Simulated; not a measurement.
# Electron bands of AgCl

Chlorargyrite (AgCl), cubic, space group Fm3̄m (No. 225); a = 5.549 Å. The plot shows bands computed with PBE (a plane-wave cutoff of 960 eV and 8 × 8 × 8 k-points). Dots are the computed points. Zero is the top of the valence band.

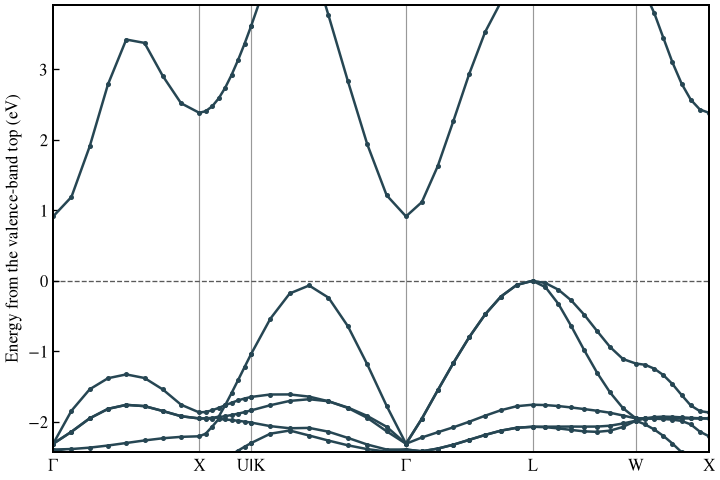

Along this path the valence-band top lies at L and the conduction-band bottom at Γ. The gap between them is 0.91 eV and indirect; the smallest vertical gap is 2.99 eV, between Γ and K (about 12 % of the way from Γ). PBE as a rule gives too small a gap, so the measured one is probably larger. The run leaves out spin–orbit coupling, which splits some of these bands by up to a few tenths of an eV.

Measured cost of the runs behind these results (PBE, AgCl, 2 atoms, k-mesh 8×8×8, cutoff 960 eV), all on 4 threads of Arm Neoverse V1, shared host:

| run | dense mesh | wall time |
| --- | --- | --- |
| SCF | – | 1.4 s |
| SCF, dense-mesh levels and bands, from a saved state | 16×16×16 | 4.5 s |
